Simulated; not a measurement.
**Geometry relaxation of Pd$_{12}$S (part 1 of 3)**

Pd$_{12}$S (slab, 13 atoms in the cell), computed with DFT PBE, scalar-relativistic, plane waves, PAW, no spin polarisation.

The structure derives from an entry of the Crystallography Open Database. The input holds or restrains some coordinates. Forces given for the steps count only the free coordinates. Figures and captions count atoms from 1; the log counts them from 0 in places.

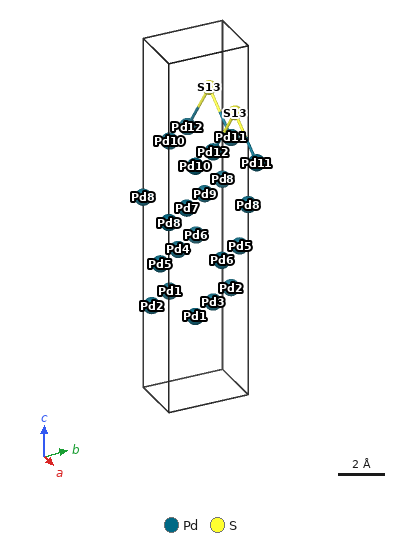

*The structure as given in the input (ball-and-stick view of the cell of the calculation, with the vacuum cut short, seen slightly off an axis; atoms are numbered from 1 in the order of the input). An atom can appear more than once, as a periodic image.*

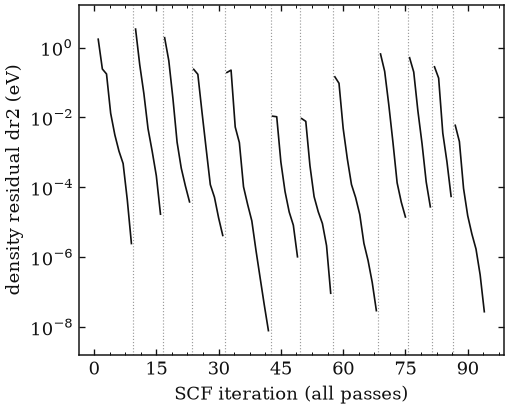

*Convergence of the self-consistent field: density residual dr2 against the SCF iteration. The dotted lines part the SCF passes of the relaxation: geometry steps, rejected trials and re-solves on a re-selected basis.*

The 12 passes take 5 to 11 iterations each, 94 in all.

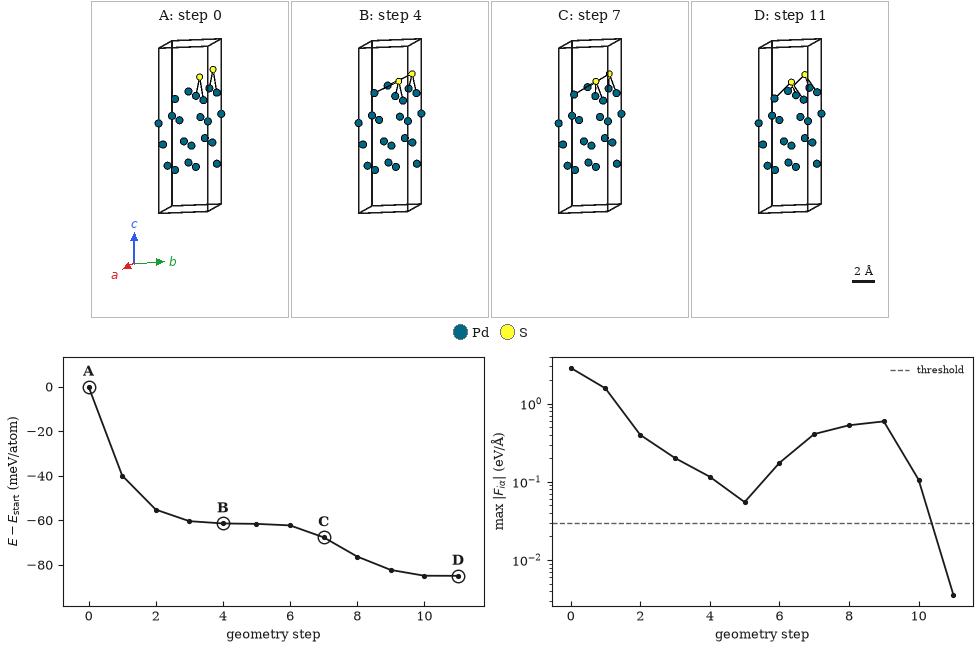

*Frames of the restrained relaxation (ball-and-stick view of the cell of the calculation, with the vacuum cut short, with bonded neighbours outside it, seen slightly off an axis) above the curves, on which the letters mark them (the first geometry is step 0 here and step 1 in the log).*

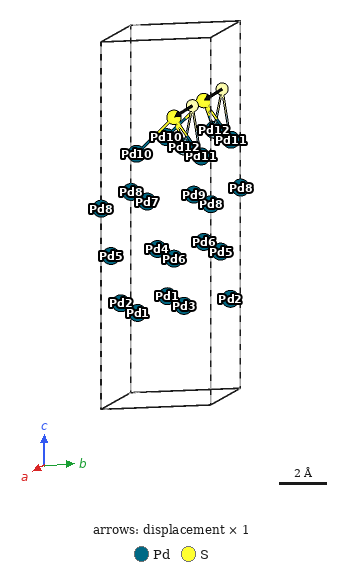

*Start (faint) and end (solid) with the displacements as black arrows, at true length (ball-and-stick view of the cell of the calculation, with the vacuum cut short, with bonded neighbours outside it, seen slightly off an axis).*

The atom that moves furthest is S13 (0.93 Å). Largest moves by element: S 0.93 Å, Pd 0.07 Å. The lattice vectors keep their values. Among the contacts that change: Pd10–S13 3.148 → 2.236 Å, Pd11–S13 2.454 → 2.235 Å. New bonds form: Pd10–S13 (3.15 → 2.24 Å). Among the angles that change: Pd11–S13–Pd12 69.2° → 79.5°. Over 11 geometry steps the energy falls by 84.9 meV per atom. The largest force component goes from 2.9 to 0.0036 eV/Å. (Atoms are counted from 1 in the order of the input.)

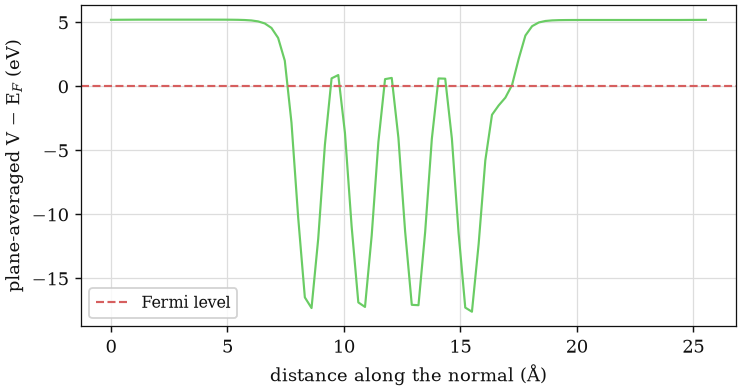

*Plane average of the electrostatic potential energy of an electron across the cell, from the Fermi level.*

The vacuum level lies 5.19 eV above the Fermi level on the upper side and 5.21 eV on the lower.

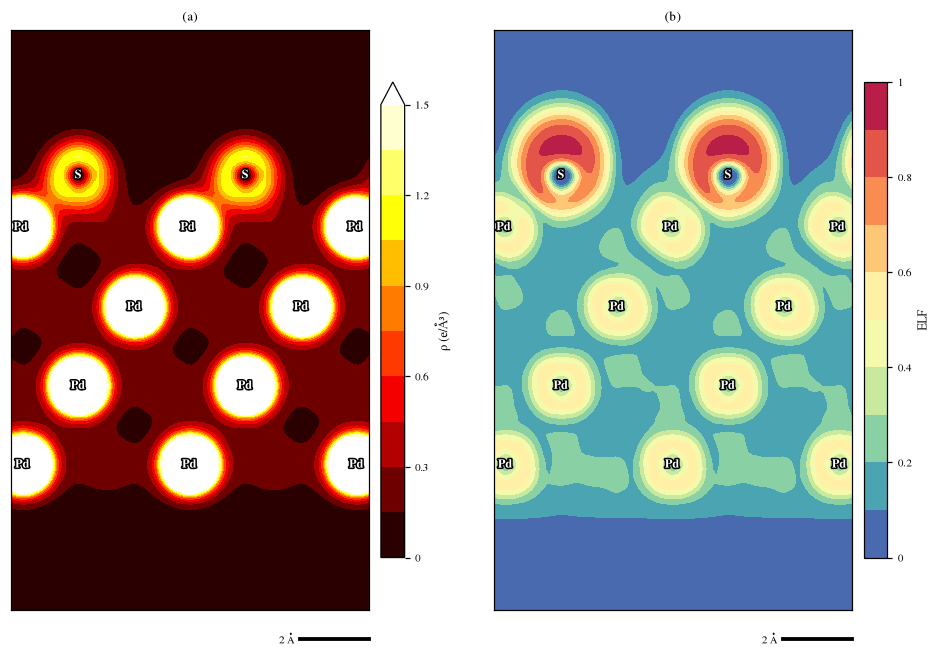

*(a) valence charge density (pseudo); (b) ELF on the (100) plane of the calculation cell, a cut from vacuum to vacuum.*

Pd–S (2.24 Å): ρ at the midpoint is about 0.78 e/Å³; the ELF is about 0.40 at the midpoint. The density dies away to nearly zero in the vacuum. The strong features right at Pd lie inside the PAW spheres (semicore, d or f shells) and say nothing about bonding. Core electrons are frozen (PAW), so the fields are smoothed inside the atomic spheres.

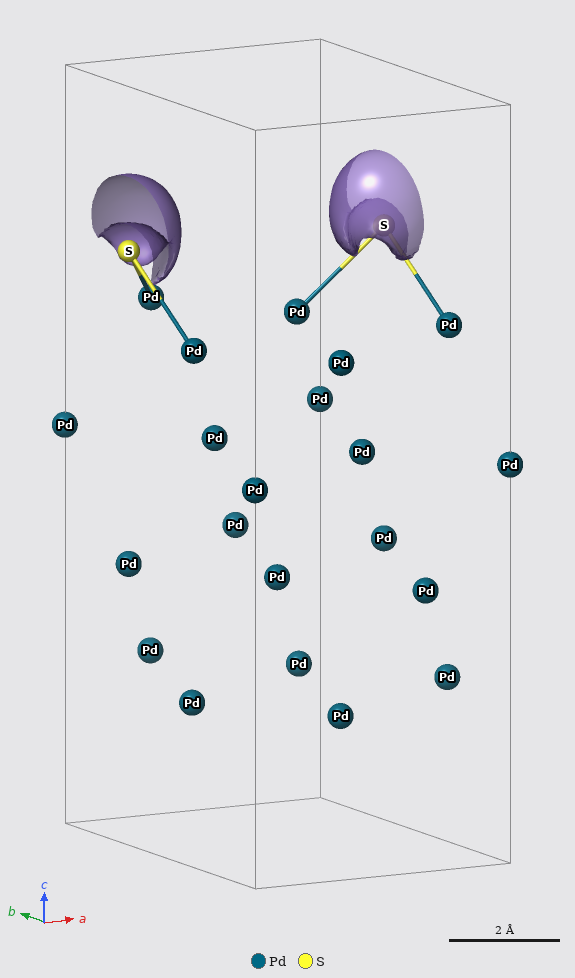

*Isosurface of the ELF at 0.8 (purple), seen at an oblique angle. Only the valence region is drawn (cores and ρ < 0.01 e/Å³ removed). Sticks mark near contacts.*

Profiles from the grid: Pd–S (2.24 Å): the ELF is about 0.40 at the midpoint.

These pictures come from the run below.

Input
```yaml
crystal:
  lattice:
    - [4.8284044791, 0.0, 0.0]
    - [-2.4142022395, 4.1815209386, 0.0]
    - [0.0, 0.0, 25.8283950989]
  atoms:
    - { symbol: Pd, position: [0.0, 0.3333333333, 0.3290951671] }
    - { symbol: Pd, position: [0.3333333333, 0.0, 0.3290951671] }
    - { symbol: Pd, position: [0.6666666667, 0.6666666667, 0.3290951671] }
    - { symbol: Pd, position: [0.3333333333, 0.3333333333, 0.4172203367] }
    - { symbol: Pd, position: [0.6666666667, 0.0, 0.4172203367] }
    - { symbol: Pd, position: [0.0, 0.6666666667, 0.4172203367] }
    - { symbol: Pd, position: [0.6666666667, 0.3333333333, 0.5047431818] }
    - { symbol: Pd, position: [0.0, 0.0, 0.5047431818] }
    - { symbol: Pd, position: [0.3333333333, 0.6666666667, 0.5047431818] }
    - { symbol: Pd, position: [0.0, 0.3333333333, 0.5930254762] }
    - { symbol: Pd, position: [0.3333333333, 0.0, 0.5930254762] }
    - { symbol: Pd, position: [0.6666666667, 0.6666666667, 0.5930254762] }
    - { symbol: S, position: [0.0, 0.8333333333, 0.6712339747] }
basis:
  ecutwfc: 420
kpoints:
  mp_grid: { grid: [6, 6, 1] }
hamiltonian:
  xc: pbe
scf:
  occupations: { method: gaussian, width: 0.1 }
output:
  forces: true
  eigenvalues: true
  write_density: true
  write_potential: true
  elf: true
  volumetric_format: npy
relax:
  adjacent_minimum: "off"
  f_tol: 0.03
  max_steps: 70
  constraints: [{ sites: [0, 1, 2, 3, 4, 5] }]
efield:
  axis: 3
  dipole_correction: true
```

Command:
```bash
dft run input.yaml --threads 4 --pin off --max-ram 10240MiB --backend cpu --events-out ev --progress --plain --runs-dir out
```

The program's output
```
Engine: dft, x86_64-unknown-linux-gnu
Pseudopotentials: kind: paw
Pseudopotential: Pd, paw, valence charge 18, recommended cutoff 420 eV (normal), Pd.paw
Pseudopotential: S, paw, valence charge 6, recommended cutoff 420 eV (normal), S.paw
Functional definition: PBE
  parameter kappa = 0.804
  parameter beta = 0.06672455060314922
  exchange = pbe_x(kappa = kappa, mu = beta*pi^2/3)
  correlation = pbe_c(beta = beta)
Crystal: 13 atoms, lattice volume = 521.477 Å³
Basis set: ecut = 420 eV, 10035 PW (Γ), exchange–correlation on 72×72×360 points (8 copies of the dense FFT grid, shifted against one another)
Bands: 134, of which v1, the nominal top of the filled ones, is band 111 counted from 1 (110 counted from 0)
Symmetry: 2 space group operations
Space group: Cm (ITA 8), of the structure as read, at distance tolerance 8.0e-5 Å
k-points: 13 of 36 (time reversal used)
Non-local potential: Pd, projectors of the file, l = 0: 2, l = 1: 2, l = 2: 2, l = 3: 1
Non-local potential: S, projectors of the file, l = 0: 2, l = 1: 2, l = 2: 2
PAW form: soft (Blöchl's): semilocal exchange-correlation on the pseudo side does not see the compensation charge
PAW one-centre angular grid: Pd, 590 points (default); XC on 64 Gauss nodes
PAW one-centre angular grid: S, 110 points (default); XC on 64 Gauss nodes
Initial density: superposition of atomic densities (neutral atoms: chi_scale 0, normalization atom), corrected by the library's trained network
Initial wavefunctions: pseudopotential atomic-orbital guess
Functional: x = pbe(κ = 0.804, μ = 0.2195149727645171), c = pbe(β = 0.06672455060314922)
SCF iter   1: F=—  HF=-84573.632084 eV  |F-HF|=—  |Δ(HF+E_count)|=         —  Δρ=8.87e-3  dr2=1.74e0  ethr=1.77e-3  p=-0.091 e·Å  D=-3.17e-2 V/Å  ΔV_dip=0.82 eV  dr2_dipole=9.74e-3  V_vac-E_F(+/−)=5.79/4.97 eV  ⟨swp⟩=7.2  Hψ=7290  notcnv=0  defer=99
efield: sawtooth ramp at fractional position 0.9502 (placed from the atoms, in the widest stretch of the axis that holds none; the zero of the levels goes with the place), width 0.1000; the density the first Hamiltonian is built on has a dipole p = -0.091 e·Å; the dipole correction subtracts the counter field D = -3.17e-2 V/Å, which shifts the + side's vacuum level by +0.82 eV against the − side's; the planar-averaged density in the ramp window peaks in size at 3.4e-5 e/Å³
preconditioner: auto → LDOS  [metal: Δε(μ)=0.008 eV  Ē_g=7.000 eV  σ=0.100 eV  W_gap=0.05  n_scr=108 (ndim 8)  ℏωp=18.3 eV  f_vac=0.570  D(μ)=26.13/eV (n_scr^D=234)  β→1.0]
SCF iter   2: F=—  HF=-84573.615847 eV  |F-HF|=—  |Δ(HF+E_count)|=   1.62e-2  Δρ=5.54e-3  dr2=2.44e-1  ethr=7.85e-4  p=-0.063 e·Å  D=-2.18e-2 V/Å  ΔV_dip=0.56 eV  dr2_dipole=4.86e-3  V_vac-E_F(+/−)=5.81/5.25 eV  ⟨swp⟩=2.1  Hψ=2112  notcnv=0  defer=165
SCF iter   3: F=—  HF=-84573.605026 eV  |F-HF|=—  |Δ(HF+E_count)|=   1.08e-2  Δρ=2.42e-3  dr2=1.76e-1  ethr=1.10e-4  p=-0.074 e·Å  D=-2.58e-2 V/Å  ΔV_dip=0.67 eV  dr2_dipole=3.76e-3  V_vac-E_F(+/−)=5.82/5.15 eV  ⟨swp⟩=2.0  Hψ=2498  notcnv=0  defer=165
SCF iter   4: F=—  HF=-84573.596093 eV  |F-HF|=—  |Δ(HF+E_count)|=   8.93e-3  Δρ=1.32e-3  dr2=1.32e-2  ethr=7.92e-5  p=-0.066 e·Å  D=-2.29e-2 V/Å  ΔV_dip=0.59 eV  dr2_dipole=5.15e-4  V_vac-E_F(+/−)=5.82/5.23 eV  ⟨swp⟩=2.2  Hψ=2288  notcnv=0  defer=165
SCF iter   5: F=—  HF=-84573.595389 eV  |F-HF|=—  |Δ(HF+E_count)|=   7.04e-4  Δρ=5.39e-4  dr2=3.20e-3  ethr=5.93e-6  p=-0.067 e·Å  D=-2.32e-2 V/Å  ΔV_dip=0.60 eV  dr2_dipole=2.60e-6  V_vac-E_F(+/−)=5.82/5.22 eV  ⟨swp⟩=2.2  Hψ=2470  notcnv=0  defer=154
SCF iter   6: F=—  HF=-84573.595475 eV  |F-HF|=—  |Δ(HF+E_count)|=   8.65e-5  Δρ=2.97e-4  dr2=1.09e-3  ethr=1.44e-6  p=-0.067 e·Å  D=-2.31e-2 V/Å  ΔV_dip=0.60 eV  dr2_dipole=1.43e-6  V_vac-E_F(+/−)=5.82/5.22 eV  ⟨swp⟩=1.9  Hψ=2146  notcnv=0  defer=154
SCF iter   7: F=—  HF=-84573.595489 eV  |F-HF|=—  |Δ(HF+E_count)|=   1.32e-5  Δρ=1.43e-4  dr2=4.80e-4  ethr=4.92e-7  p=-0.067 e·Å  D=-2.31e-2 V/Å  ΔV_dip=0.60 eV  dr2_dipole=1.21e-5  V_vac-E_F(+/−)=5.82/5.22 eV  ⟨swp⟩=1.9  Hψ=2094  notcnv=0  defer=154
SCF iter   8: F=—  HF=-84573.595479 eV  |F-HF|=—  |Δ(HF+E_count)|=   1.00e-5  Δρ=5.72e-5  dr2=4.45e-5  ethr=2.16e-7  p=-0.067 e·Å  D=-2.31e-2 V/Å  ΔV_dip=0.60 eV  dr2_dipole=2.07e-6  V_vac-E_F(+/−)=5.82/5.22 eV  ⟨swp⟩=1.5  Hψ=1698  notcnv=0  defer=154
SCF iter   9: F=-84573.595487 eV  HF=-84573.595487 eV  |F-HF|=2.79e-7  |Δ(HF+E_count)|=   8.76e-6  Δρ=1.70e-5  dr2=2.47e-6  ethr=1.01e-8  p=-0.067 e·Å  D=-2.31e-2 V/Å  ΔV_dip=0.60 eV  dr2_dipole=1.53e-7  V_vac-E_F(+/−)=5.82/5.22 eV  ⟨swp⟩=26.6  Hψ=17876  notcnv=0
SCF 1 converged in 9 iterations: F = -84573.595487 eV  dr2 = 2.47e-6
  greatest PAW one-centre occupation: 0.999 electrons in one spin orbital (limit 2), on the Pd atom at site 9 (counted from 0), in its partial waves of l = 0
relax step   1: F+E_penalty+E_count = -84573.59548719 eV  Δ(F+E_penalty+E_count) = +0.000e0 eV  max|allowed force component| = 2.878e0 eV/Å  Δτ_max = 0.0000 Å  (9 SCF iters, dr2 threshold 2.25e-5 eV, accepted)
Initial density: handed on by an earlier stage of this run
Initial wavefunctions: those handed on with the density
iter 1 solved again at ethr=1.69e-3 eV; its pass at ethr=3.10e-3 eV (dr2=3.75e0 eV) is discarded
```

The PBE relaxation behind this (13 atoms in its input) took 4.6 min of wall time on 4 threads of Intel Xeon Platinum 8375C (Ice Lake), with a peak memory of 2 GiB. The host was shared with other jobs. The program was a development build.
